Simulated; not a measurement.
## Single-point calculation, with input and output: MgBr₂

The run: single-point calculation of MgBr₂ (P-3m1, 3 atoms in the cell). Method and program: DFT, PBEsol, PAW with the program's default frozen-core files, scalar-relativistic; levels at fixed fractional wave vectors of a strained or displaced cell, no spin polarisation.

The structure derives from an entry of the Crystallography Open Database. It belongs to a series of runs on one base structure; here: unstrained, PAW files.

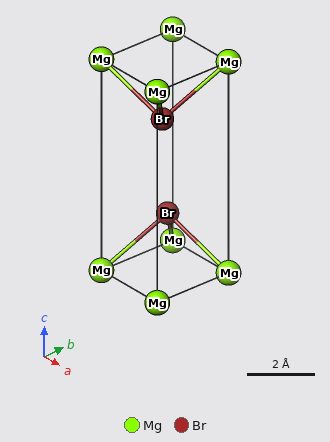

*The structure as given in the input (ball-and-stick view of the cell of the calculation, seen slightly off an axis). An atom can appear more than once, as a periodic image.*

Near neighbours in the periodic cell (some may lie outside the picture): Mg has 6 Br at 2.67 Å; Br has 3 Mg at 2.67 Å.

Input file
```yaml
crystal:
  lattice:
    - [3.81875738352, 0.0, 0.0]
    - [-1.90937869176, 3.30714090502, 0.0]
    - [0.0, 0.0, 6.59760758002]
  atoms:
    - { symbol: Mg, position: [0.0, 0.0, 0.0] }
    - { symbol: Br, position: [0.333333333333, 0.666666666667, 0.227857805914] }
    - { symbol: Br, position: [0.666666666667, 0.333333333333, 0.772142194086] }
kpoints:
  mp_grid: { grid: [8, 8, 4] }
scf:
  occupations: { method: fixed }
  convergence: { dr2_threshold: 1.0e-10 }
hamiltonian:
  xc: pbesol
  pseudopotentials: { kind: paw }
output:
  forces: true
  stress: true
  eigenstates:
    kpoints:
      - [0.0, 0.0, 0.0]
      - [0.0, 0.0, -0.5]
      - [-0.5, 0.0, 0.0]
      - [-0.5, 0.5, 0.0]
      - [0.0, -0.5, 0.0]
      - [-0.5, 0.0, -0.5]
      - [-0.5, 0.5, 0.5]
      - [0.0, -0.5, 0.5]
  eigenvalues: true
```

Launch command:
```bash
dft run input.yaml --threads 2 --pin off --max-ram 6144MiB --backend cpu --events-out ev --progress --plain --runs-dir out
```

The program's output
```
Engine: dft, x86_64-unknown-linux-gnu
Pseudopotentials: kind: paw
Pseudopotential: Mg, paw, valence charge 10, recommended cutoff 420 eV (normal), Mg.paw
Pseudopotential: Br, paw, valence charge 7, recommended cutoff 420 eV (normal), Br.paw
Functional definition: PBEsol
  exchange = pbesol_x
  correlation = pbesol_c
Crystal: 3 atoms, lattice volume = 83.322 Å³
Basis set: ecut = 420 eV, 1631 PW (Γ), exchange–correlation on 54×54×90 points (8 copies of the dense FFT grid, shifted against one another)
Bands: 16, of which v1, the nominal top of the filled ones, is band 12 counted from 1 (11 counted from 0)
Symmetry: 12 space group operations
Space group: P-3m1 (ITA 164), of the structure as read, at distance tolerance 4.4e-5 Å
k-points: 35 of 256
Non-local potential: Mg, projectors of the file, l = 0: 3, l = 1: 2, l = 2: 1
Non-local potential: Br, projectors of the file, l = 0: 2, l = 1: 2, l = 2: 2
PAW form: soft (Blöchl's): semilocal exchange-correlation on the pseudo side does not see the compensation charge
PAW frozen core: Mg, regenerated for the run's functional, and the local potential with it (the file was generated under x = pbe(κ = 0.804, μ = 0.2195149727645171), c = pbe(β = 0.06672455060314922))
PAW frozen core: Br, regenerated for the run's functional, and the local potential with it (the file was generated under x = pbe(κ = 0.804, μ = 0.2195149727645171), c = pbe(β = 0.06672455060314922))
PAW one-centre angular grid: Mg, 110 points (default); XC on 64 Gauss nodes
PAW one-centre angular grid: Br, 110 points (default); XC on 64 Gauss nodes
Initial density: superposition of atomic densities (neutral atoms: chi_scale 0, normalization atom), corrected by the library's trained network
Initial wavefunctions: pseudopotential atomic-orbital guess
Functional: x = pbesol(κ = 0.804, μ = 0.12345679012345678), c = pbesol(β = 0.046)
SCF iter   1: F=—  HF=-7389.520810 eV  |F-HF|=—  |Δ(HF+E_count)|=         —  Δρ=2.00e-3  dr2=3.90e-3  ethr=1.77e-3  ⟨swp⟩=5.8  Hψ=2850  notcnv=0  defer=63
preconditioner: auto → Resta (q_TF=auto, 2.217 Å⁻¹)  ε∞=2.9  [insulator: Δε(μ)=4.401 eV  Ē_g=11.805 eV  n_scr=22 (ndim 8)  ℏωp=16.3 eV  f_vac=0.088  ε∞_Penn≈2.9]
SCF iter   2: F=—  HF=-7389.519648 eV  |F-HF|=—  |Δ(HF+E_count)|=   1.16e-3  Δρ=1.01e-3  dr2=1.01e-3  ethr=1.62e-5  ⟨swp⟩=2.3  Hψ=1207  notcnv=0  defer=70
SCF iter   3: F=—  HF=-7389.519593 eV  |F-HF|=—  |Δ(HF+E_count)|=   5.55e-5  Δρ=2.22e-4  dr2=2.49e-5  ethr=4.19e-6  ⟨swp⟩=2.2  Hψ=926  notcnv=0  defer=70
SCF iter   4: F=—  HF=-7389.519610 eV  |F-HF|=—  |Δ(HF+E_count)|=   1.72e-5  Δρ=5.29e-5  dr2=3.62e-6  ethr=1.04e-7  ⟨swp⟩=2.4  Hψ=920  notcnv=0  defer=61
SCF iter   5: F=—  HF=-7389.519610 eV  |F-HF|=—  |Δ(HF+E_count)|=   1.53e-7  Δρ=1.04e-5  dr2=1.00e-7  ethr=1.51e-8  ⟨swp⟩=2.0  Hψ=814  notcnv=0  defer=47
SCF iter   6: F=—  HF=-7389.519612 eV  |F-HF|=—  |Δ(HF+E_count)|=   1.86e-6  Δρ=2.84e-6  dr2=7.66e-9  ethr=4.18e-10  ⟨swp⟩=2.4  Hψ=902  notcnv=0  defer=7
SCF iter   7: F=—  HF=-7389.519612 eV  |F-HF|=—  |Δ(HF+E_count)|=   1.80e-8  Δρ=6.56e-7  dr2=6.90e-10  ethr=3.19e-11  ⟨swp⟩=2.0  Hψ=959  notcnv=0  defer=7
SCF iter   8: F=-7389.519612 eV  HF=-7389.519612 eV  |F-HF|=8.55e-11  |Δ(HF+E_count)|=   2.51e-9  Δρ=1.90e-7  dr2=4.11e-11  ethr=1.00e-12  ⟨swp⟩=8.6  Hψ=3210  notcnv=0
SCF 1 converged in 8 iterations: F = -7389.519612 eV  dr2 = 4.11e-11
  greatest PAW one-centre occupation: 1.000 electrons in one spin orbital (limit 2), on the Mg atom at site 0 (counted from 0), in its partial waves of l = 0
```

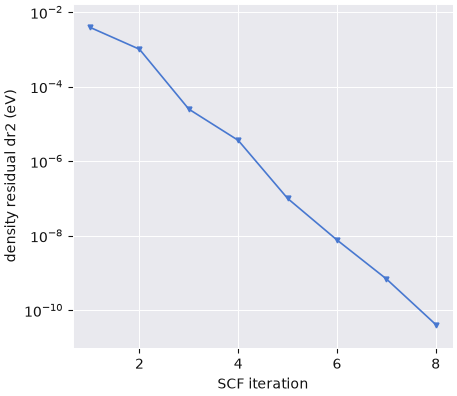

*Convergence of the self-consistent field: density residual dr2 against the SCF iteration.*

The residual falls at every step.

```
NSCF: frozen V_eff on 8 k-points
SCF converged after 8 iterations
Free energy (F): -7389.519612 eV
Harris-Foulkes:  -7389.519612 eV  (|F-HF|=8.55e-11)
Internal energy: -7389.519612 eV  (E = F + TS)
E sigma→0 (E₀):  -7389.519612 eV
Fermi energy:    2.061882 eV
--- Per-component energies (eV) ---
  E_band       = -412.293825
  E_kinetic    = 344.081117
  E_local      = -2512.795150  (includes V_loc(G=0)·N_el)
  E_nonlocal   = 237.366369
  E_hartree    = 908.041138
  E_xc         = -552.701975
  E_vxc        = -246.104962  (∫ρ·V_xc dr)
  E_paw        = -4687.352985  (= ΣΔE_a)
  E_vpaw       = -50.923489  (= ΣTr[D̂ρ^β])
  E_aug_tail   = -0.000004  (compensation charges beyond the density's cutoff)
  E_ewald      = -1126.401526
  E_core_change = 0.243403  (= ΣΔE_core)
  E_smearing   = -0.000000  (= −TS)
  E_closure    = 0.000000  (closes the sum)
  Σ components = -7389.519612   (vs F -7389.519612, Δ=0.00e0)
--- Forces (eV/Å), atoms counted from 1 ---
  atom   1  Mg     0.00000000     0.00000000     0.00000000
  atom   2  Br     0.00000000     0.00000000    -0.00039322
  atom   3  Br     0.00000000    -0.00000000     0.00039322
  max |Σ_I F_I| component: 6.57e-32 eV/Å
--- Stress (GPa, compression-positive) ---
       -0.003891      -0.000000      -0.000000
       -0.000000      -0.003891       0.000000
       -0.000000       0.000000       0.002729
  P = ⅓ Tr σ = -0.0017 GPa (-0.017 kbar)
--- Band table (eV; the first three rows and the last of 35) ---
  k-point 0: bands = ["-71.7072", "-38.6498", "-38.6477", "-38.6477", "-11.6556", "-11.0446", "-1.1488", "1.6876", "1.6876", "2.0199", "2.0619", "2.0619", "6.4768", "8.0356", "11.0162", "11.0162"]
  k-point 1: bands = ["-71.7072", "-38.6498", "-38.6477", "-38.6477", "-11.6232", "-11.0860", "-0.9275", "1.5548", "1.7072", "1.7072", "2.0410", "2.0410", "6.9798", "8.0438", "10.9596", "10.9596"]
  k-point 2: bands = ["-71.7072", "-38.6498", "-38.6477", "-38.6477", "-11.5852", "-11.1329", "-0.6228", "1.0458", "1.7295", "1.7295", "2.0174", "2.0174", "7.5455", "7.9887", "10.9103", "10.9103"]
  k-point 34: bands = ["-71.7070", "-38.6504", "-38.6496", "-38.6492", "-10.9126", "-10.8601", "-1.0140", "-0.5906", "-0.2198", "0.3446", "1.4955", "1.5984", "8.5514", "9.5263", "9.7357", "11.5091"]
```

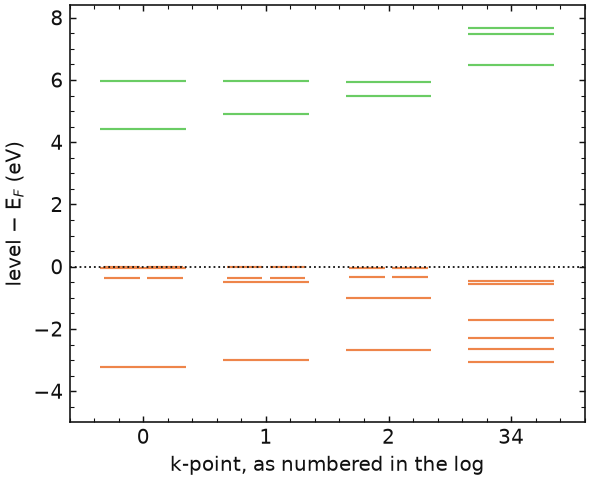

*Kohn–Sham levels near the Fermi level (dotted) at the few k-points that the log prints; levels within 0.02 eV of each other stand side by side.*

Among these points the highest filled and lowest empty levels are 4.41 eV apart, which is the gap on the mesh.

Results in brief

| quantity | value |
| --- | --- |
| outcome | converged |
| space group (tolerance 0.01 Å) | P-3m1 (164) |
| electrons treated | 24 |
| free energy | −7389.5196 eV |
| Fermi energy | 2.062 eV |
| gap on the k-point mesh | 4.41 eV |
| pressure | 0.00 GPa |
| largest force (length of the vector) | under 0.001 eV/Å |
| hardware | 2 threads of Intel Xeon (Sapphire Rapids), 16 GiB of memory available, shared host |
| wall time | 1.2 s (CPU time 2.3 s) |
| peak memory | 0.4 GiB |
